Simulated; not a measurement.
**Geometry relaxation, with input and output: WS2 (part 1 of 2)**

System: WS2 (slab, 12 atoms in the cell).
Method: DFT PBE+D3(BJ), scalar-relativistic, plane waves, PAW, no spin polarisation.

The structure derives from an entry of the Crystallography Open Database.

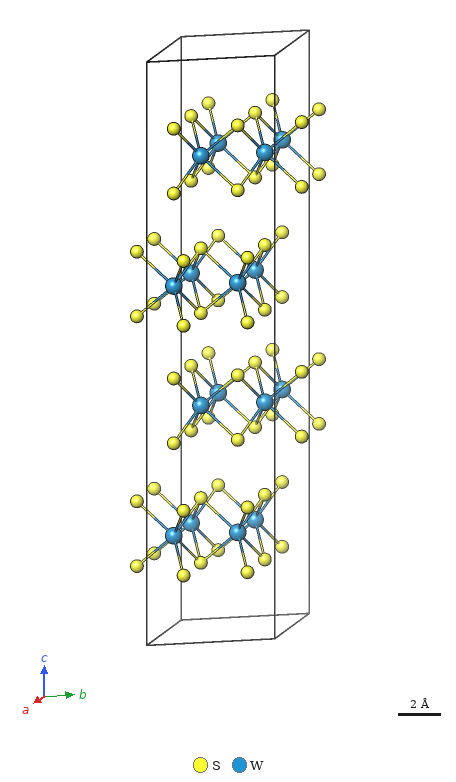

The starting structure (ball-and-stick view of the 2 × 2 repeat of the cell, with the vacuum cut short, seen slightly off an axis; bonded neighbours outside the cell are drawn too).

The input:
```yaml
crystal:
  lattice:
    - [3.1302396771, 0.0, 0.0]
    - [-1.5651198385, 2.7327289116, 0.0]
    - [0.0, 0.0, 68.7295150214]
  atoms:
    - { symbol: S, position: [0.3333333333, 0.6666666667, 0.3444569954] }
    - { symbol: W, position: [0.6666666667, 0.3333333333, 0.3674006928] }
    - { symbol: S, position: [0.3333333333, 0.6666666667, 0.3903165789] }
    - { symbol: S, position: [0.6666666667, 0.3333333333, 0.432920261] }
    - { symbol: W, position: [0.3333333333, 0.6666666667, 0.4558262459] }
    - { symbol: S, position: [0.6666666667, 0.3333333333, 0.4787316591] }
    - { symbol: S, position: [0.3333333333, 0.6666666667, 0.5212683409] }
    - { symbol: W, position: [0.6666666667, 0.3333333333, 0.5441737541] }
    - { symbol: S, position: [0.3333333333, 0.6666666667, 0.567079739] }
    - { symbol: S, position: [0.6666666667, 0.3333333333, 0.6096834211] }
    - { symbol: W, position: [0.3333333333, 0.6666666667, 0.6325993072] }
    - { symbol: S, position: [0.6666666667, 0.3333333333, 0.6555430046] }
  periodic: [true, true, false]
basis:
  ecutwfc: 420
kpoints:
  mp_grid: { grid: [12, 12, 1] }
hamiltonian:
  xc: pbe
  dispersion: d3bj
scf:
  occupations: { method: gaussian, width: 0.02 }
output:
  forces: true
  stress: true
  eigenvalues: true
  write_density: true
  write_potential: true
  elf: true
  volumetric_format: npy
relax:
  adjacent_minimum: "off"
  f_tol: 0.003
  max_steps: 40
```

Hardware: 4 threads of Arm Neoverse V1, 24 GiB of memory available, shared host.

Launch command:
```bash
dft run input.yaml --threads 4 --pin off --max-ram 10240MiB --backend cpu --events-out ev --progress --plain --runs-dir out
```

Log:
```
Warning: output.stress: scf.convergence.dr2_threshold = 9e-9 eV (the default of a walk held to its f_tol) is looser than the 1.2e-9 eV advised for a printed stress (1e-10 eV for each atom of the cell: 12). What an SCF threshold leaves in a stress goes as its square root, and in the free energy as the threshold itself, and one threshold admits the most on a small cell: of the crystals measured, under no hybrid functional and no lock of the moments, on runs that ended without the residual-converged pass, on stresses that held no estimate of that error, the worst erred by over 100 MPa in a component at 1e-7 eV an atom and by under 5 at 1e-10. Every solve of this run answers to scf.convergence.dr2_threshold, and the tensor of one is reported: a single SCF on the reported geometry and on this run's grids (its basis.xc_grid and basis.ecutrho_ratio typed), with scf.convergence.dr2_threshold at 1.2e-9 eV or tighter, prints it and tightens no other solve. Else set scf.convergence.dr2_threshold to 1.2e-9 eV or tighter. The threshold is an SCF's pass mark: one that does not reach it within its budget of iterations ends unconverged, or closes short of it on a stop that the run arms, and scf.convergence.dr2_threshold's page says what that costs each kind of run
Engine: dft, aarch64-unknown-linux-gnu
Pseudopotentials: kind: paw
Pseudopotential: S, paw, valence charge 6, recommended cutoff 420 eV (normal), S.paw
Pseudopotential: W, paw, valence charge 14, recommended cutoff 420 eV (normal), W.paw
Functional definition: PBE
  parameter kappa = 0.804
  parameter beta = 0.06672455060314922
  exchange = pbe_x(kappa = kappa, mu = beta*pi^2/3)
  correlation = pbe_c(beta = beta)
Crystal: 12 atoms, lattice volume = 587.919 Å³
Basis set: ecut = 420 eV, 11397 PW (Γ), exchange–correlation on 48×48×960 points (8 copies of the dense FFT grid, shifted against one another)
Bands: 64, of which v1, the nominal top of the filled ones, is band 52 counted from 1 (51 counted from 0)
Symmetry: 4 space group operations
Space group: C2/m (ITA 12), of the structure as read, at distance tolerance 8.4e-5 Å
k-points: 43 of 144
Non-local potential: S, projectors of the file, l = 0: 2, l = 1: 2, l = 2: 2
Non-local potential: W, projectors of the file, l = 0: 3, l = 1: 2, l = 2: 2, l = 3: 1
PAW form: soft (Blöchl's): semilocal exchange-correlation on the pseudo side does not see the compensation charge
PAW one-centre angular grid: S, 110 points (default); XC on 64 Gauss nodes
PAW one-centre angular grid: W, 590 points (default); XC on 64 Gauss nodes
Initial density: superposition of atomic densities (neutral atoms: chi_scale 0, normalization atom), corrected by the library's trained network
Initial wavefunctions: pseudopotential atomic-orbital guess
Functional: x = pbe(κ = 0.804, μ = 0.2195149727645171), c = pbe(β = 0.06672455060314922)
SCF iter   1: F=—  HF=-48770.282440 eV  |F-HF|=—  |Δ(HF+E_count)|=         —  Δρ=3.27e-3  dr2=7.51e-2  ethr=1.77e-3  ⟨swp⟩=11.8  Hψ=17798  notcnv=0  defer=5
preconditioner: auto → Resta (q_TF=auto, 2.044 Å⁻¹)  ε∞=3.4  [insulator: Δε(μ)=1.010 eV  Ē_g=8.476 eV  σ=0.020 eV  W_gap=1.00  n_scr=44 (ndim 8)  ℏωp=13.0 eV  f_vac=0.638  D(μ)=0.00/eV (n_scr^D=0)  ε∞_Penn≈3.4  vacuum switching on, ρ_ref=5.2e-3 e/Å³]
SCF iter   2: F=—  HF=-48770.301308 eV  |F-HF|=—  |Δ(HF+E_count)|=   1.89e-2  Δρ=1.93e-3  dr2=4.12e-2  ethr=7.22e-5  ⟨swp⟩=4.4  Hψ=7614  notcnv=0  defer=227
SCF iter   3: F=—  HF=-48770.301914 eV  |F-HF|=—  |Δ(HF+E_count)|=   6.06e-4  Δρ=1.24e-3  dr2=4.56e-3  ethr=3.96e-5  ⟨swp⟩=3.8  Hψ=5189  notcnv=0  defer=227
SCF iter   4: F=—  HF=-48770.307282 eV  |F-HF|=—  |Δ(HF+E_count)|=   5.37e-3  Δρ=4.61e-4  dr2=2.47e-3  ethr=4.39e-6  ⟨swp⟩=3.4  Hψ=6286  notcnv=0  defer=227
SCF iter   5: F=—  HF=-48770.307355 eV  |F-HF|=—  |Δ(HF+E_count)|=   7.29e-5  Δρ=9.71e-5  dr2=6.24e-5  ethr=2.37e-6  ⟨swp⟩=2.5  Hψ=4180  notcnv=0  defer=227
SCF iter   6: F=—  HF=-48770.307157 eV  |F-HF|=—  |Δ(HF+E_count)|=   1.98e-4  Δρ=3.89e-5  dr2=1.21e-5  ethr=6.00e-8  ⟨swp⟩=3.3  Hψ=6301  notcnv=0  defer=227
SCF iter   7: F=—  HF=-48770.307164 eV  |F-HF|=—  |Δ(HF+E_count)|=   6.55e-6  Δρ=1.97e-5  dr2=1.78e-5  ethr=1.16e-8  ⟨swp⟩=3.3  Hψ=5848  notcnv=0  defer=227
SCF iter   8: F=—  HF=-48770.307162 eV  |F-HF|=—  |Δ(HF+E_count)|=   1.27e-6  Δρ=9.30e-6  dr2=8.36e-7  ethr=1.16e-8  ⟨swp⟩=2.3  Hψ=3786  notcnv=0  defer=227
SCF iter   9: F=—  HF=-48770.307162 eV  |F-HF|=—  |Δ(HF+E_count)|=   6.27e-8  Δρ=4.21e-6  dr2=2.92e-7  ethr=2.16e-10  ⟨swp⟩=28.2  Hψ=37407  notcnv=0
SCF iter  10: F=-48770.307162 eV  HF=-48770.307162 eV  |F-HF|=4.89e-8  |Δ(HF+E_count)|=   4.08e-8  Δρ=2.16e-6  dr2=7.86e-8  ethr=2.16e-10  ⟨swp⟩=15.2  Hψ=26076  notcnv=0
SCF 1 converged in 10 iterations: F = -48770.307162 eV  dr2 = 7.86e-8
  greatest PAW one-centre occupation: 1.000 electrons in one spin orbital (limit 2), on the W atom at site 10 (counted from 0), in its partial waves of l = 0
relax step   1: F+E_penalty+E_count = -48770.30716221 eV  Δ(F+E_penalty+E_count) = +0.000e0 eV  max|allowed force component| = 9.215e-2 eV/Å  Δτ_max = 0.0000 Å  (10 SCF iters, dr2 threshold 2.25e-7 eV, accepted)
Initial density: handed on by an earlier stage of this run
Initial wavefunctions: those handed on with the density
iter 1 solved again at ethr=1.50e-6 eV; its pass at ethr=3.10e-3 eV (dr2=1.56e-3 eV) is discarded
SCF iter   1: F=—  HF=-48770.309126 eV  |F-HF|=—  |Δ(HF+E_count)|=         —  Δρ=4.92e-4  dr2=1.57e-3  ethr=1.50e-6  ⟨swp⟩=3.9  Hψ=10244  notcnv=0  defer=223
preconditioner: auto → Resta (q_TF=auto, 2.044 Å⁻¹)  ε∞=3.4  [insulator: Δε(μ)=1.032 eV  Ē_g=8.476 eV  σ=0.020 eV  W_gap=1.00  n_scr=44 (ndim 8)  ℏωp=13.0 eV  f_vac=0.638  D(μ)=0.00/eV (n_scr^D=0)  ε∞_Penn≈3.4  vacuum switching on, ρ_ref=5.2e-3 e/Å³]
SCF iter   2: F=—  HF=-48770.308872 eV  |F-HF|=—  |Δ(HF+E_count)|=   2.54e-4  Δρ=2.45e-4  dr2=3.85e-4  ethr=1.50e-6  ⟨swp⟩=2.7  Hψ=4158  notcnv=0  defer=223
SCF iter   3: F=—  HF=-48770.308630 eV  |F-HF|=—  |Δ(HF+E_count)|=   2.42e-4  Δρ=1.36e-4  dr2=9.93e-5  ethr=3.70e-7  ⟨swp⟩=2.9  Hψ=4664  notcnv=0  defer=223
SCF iter   4: F=—  HF=-48770.308621 eV  |F-HF|=—  |Δ(HF+E_count)|=   8.90e-6  Δρ=2.44e-5  dr2=6.41e-6  ethr=9.55e-8  ⟨swp⟩=3.1  Hψ=5188  notcnv=0  defer=223
SCF iter   5: F=—  HF=-48770.308621 eV  |F-HF|=—  |Δ(HF+E_count)|=   6.33e-8  Δρ=1.38e-5  dr2=5.28e-6  ethr=6.16e-9  ⟨swp⟩=3.7  Hψ=5921  notcnv=0  defer=223
SCF iter   6: F=-48770.308621 eV  HF=-48770.308621 eV  |F-HF|=3.10e-8  |Δ(HF+E_count)|=   3.52e-7  Δρ=3.40e-6  dr2=8.88e-8  ethr=5.10e-10  ⟨swp⟩=25.2  Hψ=37633  notcnv=0
SCF 2 converged in 6 iterations: F = -48770.308621 eV  dr2 = 8.88e-8
relax step   2: F+E_penalty+E_count = -48770.30862091 eV  Δ(F+E_penalty+E_count) = -1.459e-3 eV  max|allowed force component| = 5.149e-2 eV/Å  Δτ_max = 0.0111 Å  (6 SCF iters, dr2 threshold 5.31e-7 eV, accepted)
SCF iter   1: F=—  HF=-48770.309566 eV  |F-HF|=—  |Δ(HF+E_count)|=         —  Δρ=7.03e-4  dr2=2.20e-3  ethr=2.66e-5  ⟨swp⟩=4.0  Hψ=6779  notcnv=0  defer=223
preconditioner: auto → Resta (q_TF=auto, 2.044 Å⁻¹)  ε∞=3.3  [insulator: Δε(μ)=1.047 eV  Ē_g=8.480 eV  σ=0.020 eV  W_gap=1.00  n_scr=44 (ndim 8)  ℏωp=13.0 eV  f_vac=0.637  D(μ)=0.00/eV (n_scr^D=0)  ε∞_Penn≈3.3  vacuum switching on, ρ_ref=5.2e-3 e/Å³]
SCF iter   2: F=—  HF=-48770.309385 eV  |F-HF|=—  |Δ(HF+E_count)|=   1.80e-4  Δρ=3.35e-4  dr2=1.11e-3  ethr=2.12e-6  ⟨swp⟩=3.4  Hψ=6105  notcnv=0  defer=223
SCF iter   3: F=—  HF=-48770.309343 eV  |F-HF|=—  |Δ(HF+E_count)|=   4.20e-5  Δρ=2.36e-4  dr2=6.44e-4  ethr=1.06e-6  ⟨swp⟩=3.0  Hψ=4482  notcnv=0  defer=223
SCF iter   4: F=—  HF=-48770.309294 eV  |F-HF|=—  |Δ(HF+E_count)|=   4.91e-5  Δρ=3.19e-5  dr2=8.57e-6  ethr=6.19e-7  ⟨swp⟩=2.7  Hψ=3966  notcnv=0  defer=223
SCF iter   5: F=—  HF=-48770.309152 eV  |F-HF|=—  |Δ(HF+E_count)|=   1.42e-4  Δρ=2.01e-5  dr2=2.33e-6  ethr=8.25e-9  ⟨swp⟩=3.6  Hψ=6367  notcnv=0  defer=223
SCF iter   6: F=—  HF=-48770.309152 eV  |F-HF|=—  |Δ(HF+E_count)|=   1.17e-7  Δρ=7.86e-6  dr2=7.31e-7  ethr=2.24e-9  ⟨swp⟩=2.9  Hψ=5319  notcnv=0  defer=223
SCF iter   7: F=—  HF=-48770.309152 eV  |F-HF|=—  |Δ(HF+E_count)|=  7.35e-10  Δρ=3.90e-6  dr2=1.99e-7  ethr=7.03e-10  ⟨swp⟩=3.1  Hψ=5193  notcnv=0  defer=223
SCF iter   8: F=-48770.309152 eV  HF=-48770.309152 eV  |F-HF|=2.37e-8  |Δ(HF+E_count)|=   2.11e-8  Δρ=2.42e-6  dr2=4.45e-8  ethr=1.59e-10  ⟨swp⟩=25.1  Hψ=32749  notcnv=0
SCF 3 converged in 8 iterations: F = -48770.309152 eV  dr2 = 4.45e-8
relax step   3: F+E_penalty+E_count = -48770.30915216 eV  Δ(F+E_penalty+E_count) = -5.313e-4 eV  max|allowed force component| = 2.388e-3 eV/Å  Δτ_max = 0.0153 Å  (8 SCF iters, dr2 threshold 1.66e-7 eV, accepted)
iter 1 solved again at ethr=4.37e-11 eV; its pass at ethr=3.10e-3 eV (dr2=4.54e-8 eV) is discarded
SCF iter   1: F=—  HF=-48770.309099 eV  |F-HF|=—  |Δ(HF+E_count)|=         —  Δρ=2.46e-6  dr2=4.51e-8  ethr=4.37e-11  ⟨swp⟩=1.0  Hψ=6708  notcnv=0
preconditioner: auto → Resta (q_TF=auto, 2.044 Å⁻¹)  ε∞=3.3  [insulator: Δε(μ)=1.046 eV  Ē_g=8.480 eV  σ=0.020 eV  W_gap=1.00  n_scr=44 (ndim 8)  ℏωp=13.0 eV  f_vac=0.637  D(μ)=0.00/eV (n_scr^D=0)  ε∞_Penn≈3.3  vacuum switching on, ρ_ref=5.2e-3 e/Å³]
SCF iter   2: F=—  HF=-48770.309152 eV  |F-HF|=—  |Δ(HF+E_count)|=   5.33e-5  Δρ=1.13e-6  dr2=1.60e-8  ethr=4.33e-11  ⟨swp⟩=3.0  Hψ=6070  notcnv=0
SCF iter   3: F=—  HF=-48770.309152 eV  |F-HF|=—  |Δ(HF+E_count)|=   1.27e-9  Δρ=6.25e-7  dr2=1.31e-8  ethr=8.65e-12  ⟨swp⟩=15.1  Hψ=26986  notcnv=0
SCF iter   4: F=-48770.309152 eV  HF=-48770.309152 eV  |F-HF|=1.31e-10  |Δ(HF+E_count)|=  3.64e-11  Δρ=2.43e-7  dr2=8.55e-10  ethr=8.65e-12  ⟨swp⟩=10.7  Hψ=22424  notcnv=0
SCF 4 converged in 4 iterations: F = -48770.309152 eV  dr2 = 8.55e-10
relax step   4: F+E_penalty+E_count = -48770.30915218 eV  Δ(F+E_penalty+E_count) = -1.780e-8 eV  max|allowed force component| = 2.407e-3 eV/Å  Δτ_max = 0.0000 Å  (4 SCF iters, accepted)
SCF iter   1: F=—  HF=-48770.309378 eV  |F-HF|=—  |Δ(HF+E_count)|=         —  Δρ=4.23e-4  dr2=7.70e-4  ethr=7.56e-6  ⟨swp⟩=3.2  Hψ=6426  notcnv=0  defer=223
preconditioner: auto → Resta (q_TF=auto, 2.044 Å⁻¹)  ε∞=3.3  [insulator: Δε(μ)=1.047 eV  Ē_g=8.481 eV  σ=0.020 eV  W_gap=1.00  n_scr=44 (ndim 8)  ℏωp=13.0 eV  f_vac=0.638  D(μ)=0.00/eV (n_scr^D=0)  ε∞_Penn≈3.3  vacuum switching on, ρ_ref=5.2e-3 e/Å³]
SCF iter   2: F=—  HF=-48770.309308 eV  |F-HF|=—  |Δ(HF+E_count)|=   7.02e-5  Δρ=2.02e-4  dr2=3.51e-4  ethr=7.41e-7  ⟨swp⟩=3.3  Hψ=5739  notcnv=0  defer=223
SCF iter   3: F=—  HF=-48770.309301 eV  |F-HF|=—  |Δ(HF+E_count)|=   7.32e-6  Δρ=1.39e-4  dr2=2.35e-4  ethr=3.37e-7  ⟨swp⟩=3.1  Hψ=4776  notcnv=0  defer=223
SCF iter   4: F=—  HF=-48770.309284 eV  |F-HF|=—  |Δ(HF+E_count)|=   1.73e-5  Δρ=1.49e-5  dr2=1.21e-6  ethr=2.26e-7  ⟨swp⟩=2.6  Hψ=3867  notcnv=0  defer=223
SCF iter   5: F=—  HF=-48770.309061 eV  |F-HF|=—  |Δ(HF+E_count)|=   2.22e-4  Δρ=7.22e-6  dr2=1.33e-6  ethr=1.16e-9  ⟨swp⟩=4.0  Hψ=7353  notcnv=0  defer=223
SCF iter   6: F=—  HF=-48770.309061 eV  |F-HF|=—  |Δ(HF+E_count)|=   7.02e-8  Δρ=3.20e-6  dr2=2.04e-7  ethr=1.16e-9  ⟨swp⟩=2.6  Hψ=3761  notcnv=0  defer=223
SCF iter   7: F=—  HF=-48770.309061 eV  |F-HF|=—  |Δ(HF+E_count)|=   1.28e-9  Δρ=1.22e-6  dr2=1.46e-8  ethr=1.96e-10  ⟨swp⟩=3.2  Hψ=5013  notcnv=0  defer=223
SCF iter   8: F=—  HF=-48770.309061 eV  |F-HF|=—  |Δ(HF+E_count)|=   5.03e-9  Δρ=8.48e-7  dr2=1.27e-8  ethr=8.65e-12  ⟨swp⟩=23.4  Hψ=30507  notcnv=0
SCF iter   9: F=-48770.309061 eV  HF=-48770.309061 eV  |F-HF|=7.13e-10  |Δ(HF+E_count)|=  2.40e-10  Δρ=2.10e-7  dr2=3.79e-10  ethr=8.65e-12  ⟨swp⟩=10.3  Hψ=22168  notcnv=0
SCF 5 converged in 9 iterations: F = -48770.309061 eV  dr2 = 3.79e-10
relax step   5: F+E_penalty+E_count = -48770.30906118 eV  Δ(F+E_penalty+E_count) = +9.100e-5 eV  max|allowed force component| = 9.552e-3 eV/Å  Δτ_max = 0.0082 Å  (9 SCF iters, rejected (line search))
SCF iter   1: F=—  HF=-48770.309383 eV  |F-HF|=—  |Δ(HF+E_count)|=         —  Δρ=3.41e-4  dr2=5.16e-4  ethr=4.68e-6  ⟨swp⟩=3.1  Hψ=6266  notcnv=0  defer=223
preconditioner: auto → Resta (q_TF=auto, 2.044 Å⁻¹)  ε∞=3.3  [insulator: Δε(μ)=1.045 eV  Ē_g=8.481 eV  σ=0.020 eV  W_gap=1.00  n_scr=44 (ndim 8)  ℏωp=13.0 eV  f_vac=0.637  D(μ)=0.00/eV (n_scr^D=0)  ε∞_Penn≈3.3  vacuum switching on, ρ_ref=5.2e-3 e/Å³]
SCF iter   2: F=—  HF=-48770.309344 eV  |F-HF|=—  |Δ(HF+E_count)|=   3.90e-5  Δρ=1.61e-4  dr2=2.43e-4  ethr=4.96e-7  ⟨swp⟩=3.1  Hψ=5499  notcnv=0  defer=223
SCF iter   3: F=—  HF=-48770.309337 eV  |F-HF|=—  |Δ(HF+E_count)|=   7.35e-6  Δρ=1.13e-4  dr2=1.46e-4  ethr=2.34e-7  ⟨swp⟩=2.9  Hψ=4508  notcnv=0  defer=223
SCF iter   4: F=—  HF=-48770.309328 eV  |F-HF|=—  |Δ(HF+E_count)|=   9.11e-6  Δρ=1.22e-5  dr2=8.34e-7  ethr=1.40e-7  ⟨swp⟩=2.8  Hψ=4126  notcnv=0  defer=223
SCF iter   5: F=—  HF=-48770.309159 eV  |F-HF|=—  |Δ(HF+E_count)|=   1.69e-4  Δρ=7.43e-6  dr2=1.28e-6  ethr=8.02e-10  ⟨swp⟩=4.0  Hψ=7161  notcnv=0  defer=223
SCF iter   6: F=—  HF=-48770.309159 eV  |F-HF|=—  |Δ(HF+E_count)|=   9.01e-8  Δρ=2.40e-6  dr2=8.82e-8  ethr=8.02e-10  ⟨swp⟩=2.5  Hψ=3951  notcnv=0  defer=223
SCF iter   7: F=—  HF=-48770.309159 eV  |F-HF|=—  |Δ(HF+E_count)|=   6.61e-9  Δρ=1.18e-6  dr2=1.96e-8  ethr=8.48e-11  ⟨swp⟩=3.4  Hψ=5791  notcnv=0  defer=223
SCF iter   8: F=-48770.309159 eV  HF=-48770.309159 eV  |F-HF|=6.98e-10  |Δ(HF+E_count)|=  4.80e-10  Δρ=4.45e-7  dr2=1.71e-9  ethr=8.65e-12  ⟨swp⟩=22.3  Hψ=29092  notcnv=0
SCF 6 converged in 8 iterations: F = -48770.309159 eV  dr2 = 1.71e-9
relax step   6: F+E_penalty+E_count = -48770.30915876 eV  Δ(F+E_penalty+E_count) = -6.579e-6 eV  max|allowed force component| = 1.088e-3 eV/Å  Δτ_max = 0.0027 Å  (8 SCF iters, accepted)
```

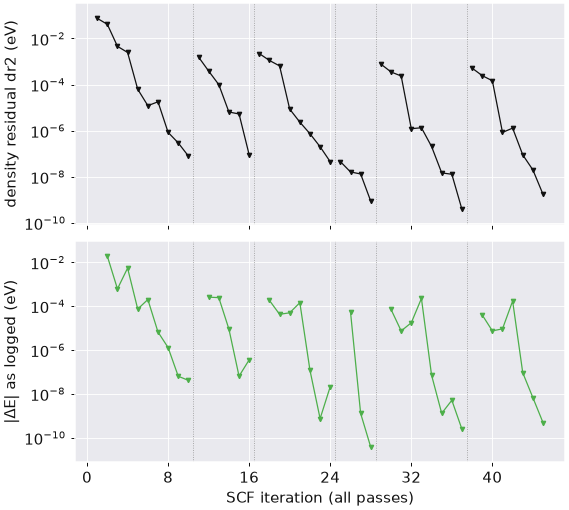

Convergence of the self-consistent field: density residual dr2 and size of the energy change against the SCF iteration. The dotted lines part the SCF passes of the relaxation: geometry steps, rejected trials and re-solves on a re-selected basis. The 6 passes take 4 to 10 iterations each, 45 in all.

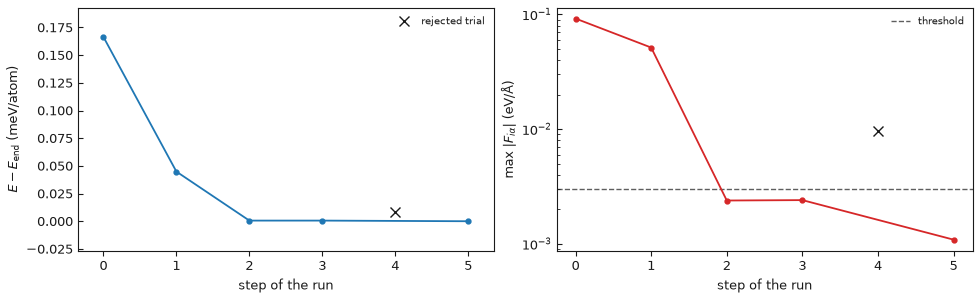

Progress of the relaxation, step by step (the first geometry is step 0 here and step 1 in the log).

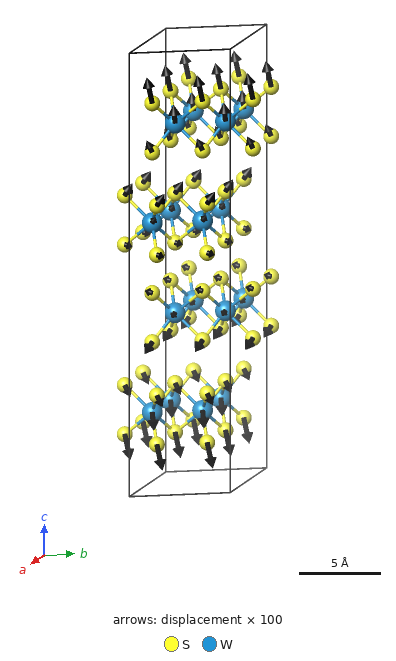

The starting structure with the displacements as black arrows, magnified 100 times (ball-and-stick view of the 2 × 2 repeat of the cell, with the vacuum cut short, with bonded neighbours outside it, seen slightly off an axis). Over 5 geometry steps the energy falls by 0.2 meV per atom. Largest force component: 0.092 eV/Å at the start, 0.0011 eV/Å at the end. The line search rejected the trial step at point 4 (counted from 0) and went back. The largest moves, 0.017 Å, are those of S1 and S12. Largest moves by element: S 0.017 Å, W 0.012 Å. The lattice vectors keep their values. (Atoms are counted from 1 in the order of the input.)

```
SCF converged after 8 iterations
Free energy (F): -48770.309159 eV
Harris-Foulkes:  -48770.309159 eV  (|F-HF|=6.98e-10)
Internal energy: -48770.309159 eV  (E = F + TS)
E sigma→0 (E₀):  -48770.309159 eV
Fermi energy:    -4.580843 eV
--- Per-component energies (eV) ---
  E_band       = -2489.701843
  E_kinetic    = 2670.079066
  E_local      = -1060847.584031  (includes V_loc(G=0)·N_el)
  E_nonlocal   = 229.593128
  E_hartree    = 528830.861669
  E_xc         = -1850.680980
  E_vxc        = -1662.921557  (∫ρ·V_xc dr)
  E_paw        = -39052.724169  (= ΣΔE_a)
  E_vpaw       = -540.585230  (= ΣTr[D̂ρ^β])
  E_aug_tail   = -0.000245  (compensation charges beyond the density's cutoff)
  E_ewald      = 521255.003034
  E_disp       = -4.856630  (pairwise vdW)
  E_smearing   = -0.000000  (= −TS)
  E_closure    = 0.000000  (closes the sum)
  Σ components = -48770.309159   (vs F -48770.309159, Δ=0.00e0)
```

Time and hardware: the PBE+D3(BJ) relaxation behind this (12 atoms in its input) took 3.7 min of wall time on 4 threads of Arm Neoverse V1. The machine was shared, and the program was a development build.
